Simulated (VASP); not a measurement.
# Gap, carriers and strain in BaC2

Wanted: where the band edges of BaC2 lie, how heavy the carriers are and how strain moves the gap. The start is a computed cell from the Materials Project.

Calculated with VASP 6.6.1; LDA; plane waves and PAW (Ba_sv, C), in the first sound run; inputs show where later runs differ.

**1. The structure**

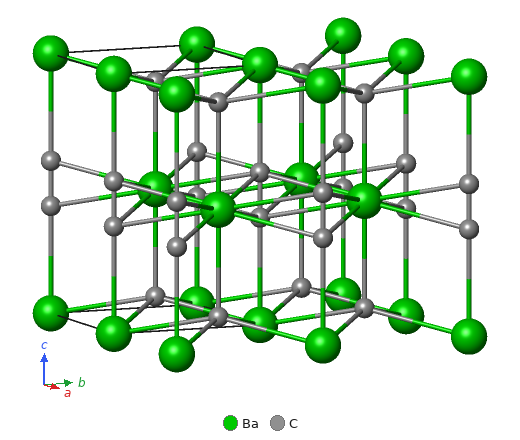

Start, viewed slightly off an axis; barium green, carbon grey. 2×2×1 cells are drawn. This picture shows the conventional cell, with its axes. Some periodic images of atoms are drawn too.

**2. Relaxation of the atoms**

The cell is kept as given; the atoms are relaxed first, so that no residual force shifts the band edges.

File INCAR:

```
SYSTEM = BaC2
PREC = Accurate
ENCUT = 520
EDIFF = 1E-06
NELM = 100
ISMEAR = 0
SIGMA = 0.02
LREAL = .FALSE.
ALGO = Normal
GGA = CA
NBANDS = 15
LORBIT = 11
LWAVE = .FALSE.
LCHARG = .FALSE.
KPAR = 4
IBRION = 2
NSW = 40
ISIF = 2
EDIFFG = -0.005
```

File POSCAR:

```
BaC2
1.0
   -2.2035210000      2.2035210000      3.6344930000
    2.2035210000     -2.2035210000      3.6344930000
    2.2035210000      2.2035210000     -3.6344930000
Ba C
1 2
Direct
    0.0000000000      0.0000000000      0.0000000000
    0.5870080000      0.5870080000      0.0000000000
    0.4129920000      0.4129920000      0.0000000000
```

File KPOINTS:

```
Automatic mesh
0
Gamma
10 10 10
0 0 0
```

PAW data sets: Ba_sv and C (LDA family, release 64).

Launch:

```sh
$ mpirun -np 4 vasp_std
```

The program printed:

```text
[banner, memory and clock lines left out]
running    4 mpi-ranks, on    1 nodes
 distrk:  each k-point on    1 cores,    4 groups
 distr:  one band on    1 cores,    1 groups

 POSCAR found type information on POSCAR BaC
 POSCAR found :  2 types and       3 ions
 LDA part: xc-table for (Slater(with rela. corr.)+CA(PZ))
 , standard interpolation
 POSCAR, INCAR and KPOINTS ok, starting setup
 FFT: planning ... GRIDC
 FFT: planning ... GRID_SOFT
 FFT: planning ... GRID
 WAVECAR not read
 entering main loop
       N       E                     dE             d eps       ncg     rms          rms(c)
DAV:   1     0.819228301096E+02    0.81923E+02   -0.82297E+03  3060   0.105E+03
DAV:   2    -0.192905961994E+02   -0.10121E+03   -0.94482E+02  4230   0.192E+02
DAV:   3    -0.250558457381E+02   -0.57652E+01   -0.57447E+01  4083   0.485E+01
DAV:   4    -0.251775928856E+02   -0.12175E+00   -0.12171E+00  4486   0.693E+00
DAV:   5    -0.251797250958E+02   -0.21322E-02   -0.21322E-02  4136   0.688E-01    0.879E+00
DAV:   6    -0.219476036176E+02    0.32321E+01   -0.70045E+00  3795   0.134E+01    0.434E+00
DAV:   7    -0.217555578695E+02    0.19205E+00   -0.16584E+00  4560   0.690E+00    0.185E+00
DAV:   8    -0.217514291167E+02    0.41288E-02   -0.22588E-01  3739   0.267E+00    0.555E-01
DAV:   9    -0.217409411168E+02    0.10488E-01   -0.42693E-02  4019   0.124E+00    0.940E-02
DAV:  10    -0.217413960823E+02   -0.45497E-03   -0.33349E-03  3806   0.346E-01    0.969E-02
DAV:  11    -0.217414204038E+02   -0.24321E-04   -0.23151E-04  4099   0.104E-01    0.143E-02
DAV:  12    -0.217414202001E+02    0.20362E-06   -0.24496E-05  3916   0.333E-02    0.138E-02
DAV:  13    -0.217414196403E+02    0.55981E-06   -0.57508E-06  4048   0.153E-02
   1 F= -.21741420E+02 E0= -.21741420E+02  d E =-.217414E+02
 curvature:   0.00 expect dE= 0.000E+00 dE for cont linesearch  0.000E+00
 trial: gam= 0.00000 g(F)=  0.277E-01 g(S)=  0.000E+00 ort = 0.000E+00 (trialstep = 0.100E+01)
 search vector abs. value=  0.277E-01
 bond charge predicted
       N       E                     dE             d eps       ncg     rms          rms(c)
DAV:   1    -0.216903358147E+02    0.51084E-01   -0.45590E+00  3060   0.136E+01    0.103E+00
DAV:   2    -0.216629757066E+02    0.27360E-01   -0.67573E-02  4159   0.175E+00    0.458E-01
DAV:   3    -0.216600373130E+02    0.29384E-02   -0.25543E-02  3858   0.940E-01    0.143E-01
DAV:   4    -0.216599664925E+02    0.70820E-04   -0.40697E-03  3942   0.362E-01    0.887E-02
DAV:   5    -0.216598543808E+02    0.11211E-03   -0.60155E-04  3851   0.161E-01    0.153E-02
DAV:   6    -0.216598558849E+02   -0.15041E-05   -0.57838E-05  3767   0.466E-02    0.101E-02
DAV:   7    -0.216598538092E+02    0.20758E-05   -0.63292E-06  4014   0.159E-02    0.245E-03
DAV:   8    -0.216598537337E+02    0.75471E-07   -0.15655E-06  3040   0.732E-03
   2 F= -.21659854E+02 E0= -.21659854E+02  d E =0.815659E-01
 trial-energy change:    0.081566  1 .order    0.087447   -0.027678    0.202571
 step:   0.1385(harm=  0.1202)  dis= 0.00358  next Energy=   -21.743352 (dE=-0.193E-02)
 bond charge predicted
       N       E                     dE             d eps       ncg     rms          rms(c)
DAV:   1    -0.217665076818E+02   -0.10665E+00   -0.34114E+00  3060   0.119E+01    0.865E-01
DAV:   2    -0.217456338560E+02    0.20874E-01   -0.54270E-02  4124   0.156E+00    0.394E-01
DAV:   3    -0.217434862683E+02    0.21476E-02   -0.15855E-02  3788   0.740E-01    0.146E-01
DAV:   4    -0.217434012485E+02    0.85020E-04   -0.22156E-03  3970   0.265E-01    0.779E-02
DAV:   5    -0.217433485858E+02    0.52663E-04   -0.37646E-04  3830   0.128E-01    0.141E-02
DAV:   6    -0.217433446312E+02    0.39546E-05   -0.40636E-05  3802   0.415E-02    0.822E-03
DAV:   7    -0.217433439098E+02    0.72137E-06   -0.43511E-06  3964   0.126E-02
   3 F= -.21743344E+02 E0= -.21743344E+02  d E =-.192427E-02
 curvature:  -0.06 expect dE=-0.140E-07 dE for cont linesearch -0.140E-07
 trial: gam= 0.00000 g(F)=  0.233E-06 g(S)=  0.000E+00 ort =-0.803E-04 (trialstep = 0.828E+00)
 search vector abs. value=  0.233E-06
 reached required accuracy - stopping structural energy minimisation
```

Wall time 76 s (4 MPI ranks of Intel Xeon Platinum 8259CL at 2.50GHz (Skylake/Cascade Lake), shared host); peak memory 1 GiB; 4.7 min of CPU time.

Lines that name or quote the potential files are left out of all logs, and their timing lines are given in words.

OUTCAR, selected parts (step 2):

```text
ion  position               nearest neighbor table
   1  0.000  0.000  0.000-   2 3.00   3 3.00   2 3.18   3 3.18   2 3.18   2 3.18   2 3.18   3 3.18
                             3 3.18   3 3.18
   2  0.587  0.587  0.000-   3 1.26   1 3.00   1 3.18   1 3.18   1 3.18   1 3.18
   3  0.413  0.413  0.000-   2 1.26   1 3.00   1 3.18   1 3.18   1 3.18   1 3.18

  LATTYP: Found a body centered tetragonal cell.
 ALAT       =     4.4070420000
 C/A-ratio  =     1.6494024790

 Subroutine GETGRP returns: Found 16 space group operations
 (whereof 16 operations were pure point group operations)

The static configuration has the point symmetry D_4h.

 Found    102 irreducible k-points:

   k-points           NKPTS =    102   k-points in BZ     NKDIM =    102   number of bands    NBANDS=     15

   dimension x,y,z NGX =    36 NGY =   36 NGZ =   36
   dimension x,y,z NGXF=    72 NGYF=   72 NGZF=   72

   ENCUT  =  520.0 eV  38.22 Ry    6.18 a.u.   8.90  8.90  8.90*2*pi/ulx,y,z

   NELECT =      18.0000    total number of electrons

 k-points in reciprocal lattice and weights: Automatic mesh
   0.00000000  0.00000000  0.00000000       0.001
   0.10000000  0.00000000  0.00000000       0.008
   0.20000000  0.00000000  0.00000000       0.008
   0.30000000  0.00000000  0.00000000       0.008
   0.40000000  0.00000000  0.00000000       0.008
   0.50000000  0.00000000  0.00000000       0.004
   0.10000000  0.10000000  0.00000000       0.008
   0.20000000  0.10000000  0.00000000       0.016
   0.30000000  0.10000000  0.00000000       0.016
[...]
-0.40000000 -0.40000000  0.40000000       0.002
   0.50000000  0.50000000  0.50000000       0.001

 average (electrostatic) potential at core
       1 -37.2233       2 -56.2675       3 -56.2675

 E-fermi :   0.2570

 k-point     1 :       0.0000    0.0000    0.0000
  band No.  band energies     occupation
    ...
      5     -10.8732      2.00000
      6      -2.2316      2.00000
      7      -1.6182      2.00000
      8      -0.7612      2.00000
      9      -0.7612      2.00000
     10       3.2855      0.00000
     11       3.2855      0.00000
     12       3.7720      0.00000
     13       4.7438      0.00000
     14       5.9257      0.00000
    ...

 k-point     2 :       0.1000    0.0000    0.0000
  band No.  band energies     occupation
    ...
      5     -10.8550      2.00000
      6      -2.4189      2.00000
      7      -1.4534      2.00000
      8      -0.8519      2.00000
      9      -0.8025      2.00000
     10       3.3234      0.00000
     11       3.4091      0.00000
     12       3.9057      0.00000
     13       4.9759      0.00000
     14       6.1322      0.00000
    ...

 k-point     3 :       0.2000    0.0000    0.0000
  band No.  band energies     occupation
    ...
      5     -10.6864      2.00000
      6      -2.7170      2.00000
      7      -1.4186      2.00000
      8      -1.0719      2.00000
      9      -0.6753      2.00000
     10       3.4655      0.00000
     11       3.7703      0.00000
     12       4.3114      0.00000
     13       5.5901      0.00000
     14       6.6833      0.00000
    ...

  Total       -1.3821540     -1.3821540     -1.3995135      0.0000000     -0.0000000      0.0000000
  in kB      -31.3710313    -31.3710313    -31.7650439      0.0000000     -0.0000000      0.0000000
  external PRESSURE =     -31.5023688 kB  Pullay stress =       0.0000000 kB

  energy-cutoff  :      520.00
  volume of cell :       70.59
      direct lattice vectors                 reciprocal lattice vectors
    -2.203521000  2.203521000  3.634493000     0.000000000  0.226909569  0.137570770
     2.203521000 -2.203521000  3.634493000     0.226909569  0.000000000  0.137570770
     2.203521000  2.203521000 -3.634493000     0.226909569  0.226909569  0.000000000

 POSITION                                       TOTAL-FORCE (eV/Angst)
 -----------------------------------------------------------------------------------
      0.00000      0.00000      0.00000         0.000000      0.000000      0.000000
      0.00000      0.00000      4.26337        -0.000000     -0.000000      0.001554
      0.00000      0.00000      3.00561         0.000000      0.000000     -0.001554
 -----------------------------------------------------------------------------------
    total drift:                                0.000000     -0.000000      0.000000

  FREE ENERGIE OF THE ION-ELECTRON SYSTEM (eV)
  ---------------------------------------------------
  free  energy   TOTEN  =       -21.7433439098 eV

  energy  without entropy=      -21.7433439098  energy(sigma->0) =      -21.74334391

 reached required accuracy - stopping structural energy minimisation

 total charge
# of ion       s       p       d       tot
------------------------------------------
    1        2.004   5.618   0.215   7.836
    2        0.922   1.573   0.000   2.496
    3        0.922   1.573   0.000   2.496
--------------------------------------------------
tot          3.849   8.764   0.215  12.828

[... 3 further parts left out ...]
```

CONTCAR:

```
BaC2
   1.00000000000000
    -2.2035209999999998    2.2035209999999998    3.6344930000000000
     2.2035209999999998   -2.2035209999999998    3.6344930000000000
     2.2035209999999998    2.2035209999999998   -3.6344930000000000
  Ba              C
     1     2
Direct
     0.0000000000000000    0.0000000000000000    0.0000000000000000
     0.5865157191754924    0.5865157191754924    0.0000000000000000
     0.4134842808245076    0.4134842808245076    0.0000000000000000
```

The gap is read on the k-mesh alone, so it is an upper bound where the band edges lie off the mesh. Harder data sets than Ba_sv exist (the GW ones), and pressures, volumes and forces can shift noticeably with them. The run keeps the 16 symmetry operations of its start, so it cannot find a distortion of lower symmetry.

Step by step:

```tsv
step	energy less that of the first step (eV)	largest force (eV/Å)
1	0.0000	0.5356
2	0.0816	3.9200
3	-0.0019	0.0016
```

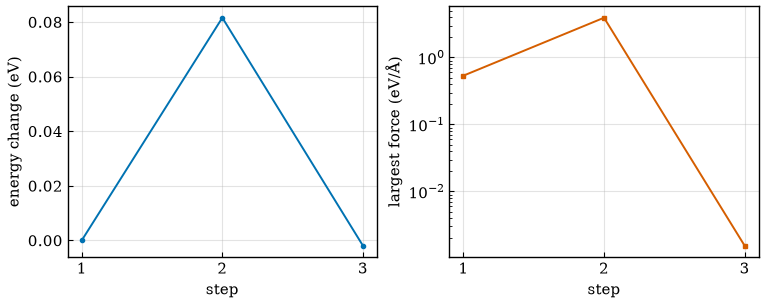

Energy and largest force along the relaxation.

Numbers from this step:

```yaml
scf_cycles: 28
electrons: 18
bands: 15
irreducible_k_points: 102
symmetry_operations: 16
free_energy_toten: -21.74 eV
fermi_energy: 0.257 eV
pressure: -3.150 GPa
metallic: no
valence_top_at_k: 0.5, 0, 0
conduction_bottom_at_k: 0.5, 0.5, 0
least_direct_gap_at_k: 0.5, 0.5, 0
gap_on_the_k_mesh: 1.468 eV
least_direct_gap_on_the_k_mesh: 2.186 eV
```

The relaxation ends 0.6 meV an atom lower, with a largest force of 0.0016 eV/Å.

**3. Bands on a dense mesh**

A dense even mesh and a path are solved together, since either alone can miss a band edge.

INCAR, as its differences from that of step 2:

```diff
@@ -10,3 +10,3 @@
 GGA = CA
-NBANDS = 15
+NBANDS = 22
 LORBIT = 11
@@ -15,5 +15,2 @@
 KPAR = 4
-IBRION = 2
-NSW = 40
 ISIF = 2
-EDIFFG = -0.005
```

File POSCAR:

```
BaC2
1.0
   -2.2035210000      2.2035210000      3.6344930000
    2.2035210000     -2.2035210000      3.6344930000
    2.2035210000      2.2035210000     -3.6344930000
Ba C
1 2
Direct
    0.0000000000      0.0000000000      0.0000000000
    0.5865157192      0.5865157192      0.0000000000
    0.4134842808      0.4134842808      0.0000000000
```

File KPOINTS:

```
Automatic mesh
0
Gamma
12 12 12
0 0 0
```

File KPOINTS_OPT:

```
Line mode
24
Line-mode
Reciprocal
  0.00000000   0.00000000   0.00000000 GAMMA
  0.00000000   0.00000000   0.50000000 X

  0.00000000   0.00000000   0.50000000 X
 -0.18378782   0.18378782   0.50000000 Y

 -0.18378782   0.18378782   0.50000000 Y
 -0.34189391   0.34189391   0.34189391 S

 -0.34189391   0.34189391   0.34189391 S
  0.00000000   0.00000000   0.00000000 GAMMA

  0.00000000   0.00000000   0.00000000 GAMMA
  0.50000000   0.50000000  -0.50000000 Z

  0.50000000   0.50000000  -0.50000000 Z
  0.34189391   0.65810609  -0.34189391 S1

  0.34189391   0.65810609  -0.34189391 S1
  0.00000000   0.50000000   0.00000000 N

  0.00000000   0.50000000   0.00000000 N
  0.25000000   0.25000000   0.25000000 P

  0.25000000   0.25000000   0.25000000 P
  0.50000000   0.50000000  -0.18378782 Y1

  0.50000000   0.50000000  -0.18378782 Y1
  0.50000000   0.50000000  -0.50000000 Z

  0.00000000   0.00000000   0.50000000 X
  0.25000000   0.25000000   0.25000000 P
```

Launch:

```sh
$ mpirun -np 4 vasp_std
```

The program printed:

```text
[... set-up lines as in an earlier step ...]
 entering main loop
       N       E                     dE             d eps       ncg     rms          rms(c)
DAV:   1     0.698498912246E+02    0.69850E+02   -0.78431E+03  7172   0.720E+02
DAV:   2    -0.201234203725E+02   -0.89973E+02   -0.83651E+02  9072   0.153E+02
DAV:   3    -0.251843312593E+02   -0.50609E+01   -0.50198E+01  9516   0.328E+01
DAV:   4    -0.252697440672E+02   -0.85413E-01   -0.85378E-01  9346   0.421E+00
DAV:   5    -0.252713895737E+02   -0.16455E-02   -0.16455E-02  9080   0.452E-01    0.890E+00
DAV:   6    -0.219645856316E+02    0.33068E+01   -0.41692E+00  8078   0.928E+00    0.433E+00
DAV:   7    -0.217570656993E+02    0.20752E+00   -0.10266E+00  8544   0.488E+00    0.189E+00
DAV:   8    -0.217512614245E+02    0.58043E-02   -0.12585E-01  8290   0.161E+00    0.478E-01
DAV:   9    -0.217436058829E+02    0.76555E-02   -0.24779E-02  8874   0.874E-01    0.156E-01
DAV:  10    -0.217433782747E+02    0.22761E-03   -0.22263E-03  8292   0.244E-01    0.986E-02
DAV:  11    -0.217433762614E+02    0.20132E-05   -0.70340E-04  8318   0.137E-01    0.402E-02
DAV:  12    -0.217433485286E+02    0.27733E-04   -0.15876E-04  8192   0.648E-02    0.210E-02
DAV:  13    -0.217433482858E+02    0.24282E-06   -0.10902E-05  8594   0.149E-02    0.808E-03
DAV:  14    -0.217433472163E+02    0.10695E-05   -0.36953E-06  8156   0.101E-02    0.487E-03
DAV:  15    -0.217433470822E+02    0.13414E-06   -0.37735E-07  4504   0.321E-03
   1 F= -.21743347E+02 E0= -.21743347E+02  d E =-.824424E-27
 Start KPOINTS_OPT (optional k-point list driver)
k-point batch [1-163\264]
       N       E                     dE             ncg
DAV:   1    -0.104172041362E+05   -0.80329E+05     7172
DAV:   2    -0.241599565804E+05   -0.13743E+05     9336
DAV:   3    -0.249114456137E+05   -0.75149E+03     9588
DAV:   4    -0.249241489702E+05   -0.12703E+02     9390
DAV:   5    -0.249243758341E+05   -0.22686E+00     9172
DAV:   6    -0.249243821595E+05   -0.63254E-02     9358
DAV:   7    -0.249243823503E+05   -0.19081E-03     8402
DAV:   8    -0.249243823564E+05   -0.61398E-05     6426
DAV:   9    -0.249243823567E+05   -0.29238E-06     5892
k-point batch [164-264\264]
       N       E                     dE             ncg
DAV:   1     0.216539658308E+05   -0.63182E+05     4444
DAV:   2     0.133178265820E+05   -0.83361E+04     5856
DAV:   3     0.128498215000E+05   -0.46801E+03     6048
DAV:   4     0.128432987974E+05   -0.65227E+01     5788
DAV:   5     0.128431987971E+05   -0.10000E+00     5684
DAV:   6     0.128431961568E+05   -0.26403E-02     5650
DAV:   7     0.128431960821E+05   -0.74740E-04     5348
DAV:   8     0.128431960798E+05   -0.22180E-05     3848
DAV:   9     0.128431960797E+05   -0.13721E-06     3758
```

Elapsed: 2.3 min, on 4 MPI ranks; peak memory 1.9 GiB; 8.7 min of CPU time.

OUTCAR, selected parts (step 3):

```text
The static configuration has the point symmetry D_4h.

 Found    163 irreducible k-points:

   k-points           NKPTS =    163   k-points in BZ     NKDIM =    163   number of bands    NBANDS=     22

   NELECT =      18.0000    total number of electrons

 E-fermi :   0.2448

 k-point     1 :       0.0000    0.0000    0.0000
  band No.  band energies     occupation
    ...
      5     -10.8732      2.00000
      6      -2.2314      2.00000
      7      -1.6181      2.00000
      8      -0.7611      2.00000
      9      -0.7611      2.00000
     10       3.2856      0.00000
     11       3.2856      0.00000
     12       3.7720      0.00000
     13       4.7438      0.00000
     14       5.9257      0.00000
    ...

 k-point     2 :       0.0833   -0.0000    0.0000
  band No.  band energies     occupation
    ...
      5     -10.8679      2.00000
      6      -2.3715      2.00000
      7      -1.4897      2.00000
      8      -0.8251      2.00000
      9      -0.7949      2.00000
     10       3.3115      0.00000
     11       3.3716      0.00000
     12       3.8643      0.00000
     13       4.9066      0.00000
     14       6.0704      0.00000
    ...

  Total       -1.3835621     -1.3835621     -1.3989238      0.0000000      0.0000000     -0.0000000
  in kB      -31.4029920    -31.4029920    -31.7516588      0.0000000      0.0000000     -0.0000000
  external PRESSURE =     -31.5192142 kB  Pullay stress =       0.0000000 kB

 POSITION                                       TOTAL-FORCE (eV/Angst)
 -----------------------------------------------------------------------------------
      0.00000      0.00000      0.00000        -0.000000     -0.000000     -0.000000
      0.00000      0.00000      4.26337         0.000000      0.000000      0.001071
      0.00000      0.00000      3.00561         0.000000      0.000000     -0.001071
 -----------------------------------------------------------------------------------
    total drift:                               -0.000000     -0.000000      0.000000

  FREE ENERGIE OF THE ION-ELECTRON SYSTEM (eV)
  ---------------------------------------------------
  free  energy   TOTEN  =       -21.7433470822 eV

  energy  without entropy=      -21.7433470822  energy(sigma->0) =      -21.74334708

 total charge
# of ion       s       p       d       tot
------------------------------------------
    1        2.004   5.618   0.215   7.837
    2        0.922   1.573   0.000   2.496
    3        0.922   1.573   0.000   2.496
--------------------------------------------------
tot          3.849   8.764   0.215  12.828

[... 5 parts as in an earlier step ...]

[... 7 further parts left out ...]
```

Numbers from this step:

```yaml
scf_cycles: 15
bands: 22
irreducible_k_points: 163
fermi_energy: 0.2448 eV
pressure: -3.152 GPa
least_gap_on_mesh_and_path: 1.468 eV
least_direct_gap_on_mesh_and_path: 2.178 eV
least_direct_gap_at_k: 0.05435, 0.05435, 0.4457
```

The electronic bands at the labelled points (eV, zero at the valence-band top; v1 is the highest filled band, c1 the lowest empty one):

```tsv
point	v4	v3	v2	v1	c1	c2	c3	c4
Γ	-2.33	-1.72	-0.86	-0.86	3.19	3.19	3.67	4.64
X	-2.47	-1.23	-0.91	-0.72	1.47	5.48	6.32	7.77
Y	-2.67	-1.61	-1.24	-0.47	2.72	5.46	5.74	6.81
S	-2.79	-1.80	-1.47	-0.37	4.20	4.93	5.89	6.78
Γ	-2.33	-1.72	-0.86	-0.86	3.19	3.19	3.67	4.64
Z	-2.80	-1.01	-1.01	-0.23	2.60	5.80	6.43	6.43
S1	-2.79	-1.80	-1.47	-0.37	4.20	4.93	5.89	6.78
N	-3.30	-1.99	-1.66	0.00	4.70	5.20	5.69	5.94
P	-2.99	-1.15	-1.15	-0.02	3.00	3.00	6.60	7.61
Y1	-2.67	-1.61	-1.24	-0.47	2.72	5.46	5.74	6.81
Z	-2.80	-1.01	-1.01	-0.23	2.60	5.80	6.43	6.43
jump to X	-2.47	-1.23	-0.91	-0.72	1.47	5.48	6.32	7.77
P	-2.99	-1.15	-1.15	-0.02	3.00	3.00	6.60	7.61
```

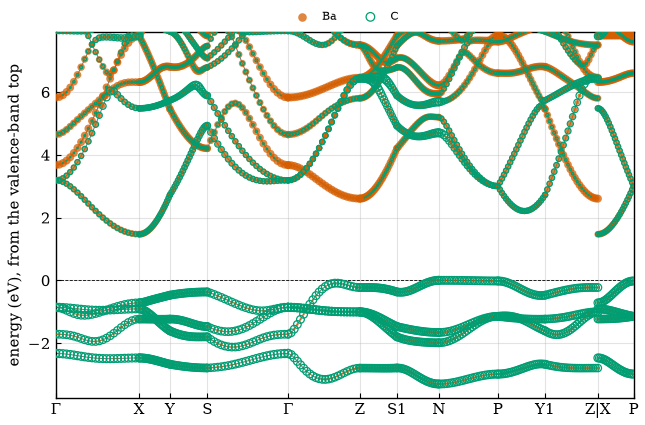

Electronic bands along the path; dots are coloured as in the legend, and their area grows with the weight.

The path shows an indirect gap of 1.47 eV (valence top at N, conduction bottom at X). The least direct gap is 2.18 eV.

(Continued in part 2 of 10.)

[Lines on the potential files, build, host, timing and source positions are cut from VASP's logs without a mark.]

[Logs are printed without paths, hosts, clocks, repeated set-up lines and the standing remarks that a program may print on its own settings, such as how far it seeks lower states.]

[Hosts, paths, dates, database ids (printed as entryN), source tags and the programs' standing remarks are cut or masked in the printed files.]

[In band tables of VASP the shares of atoms and orbitals are scaled to a sum of 1 inside the atoms' spheres.]
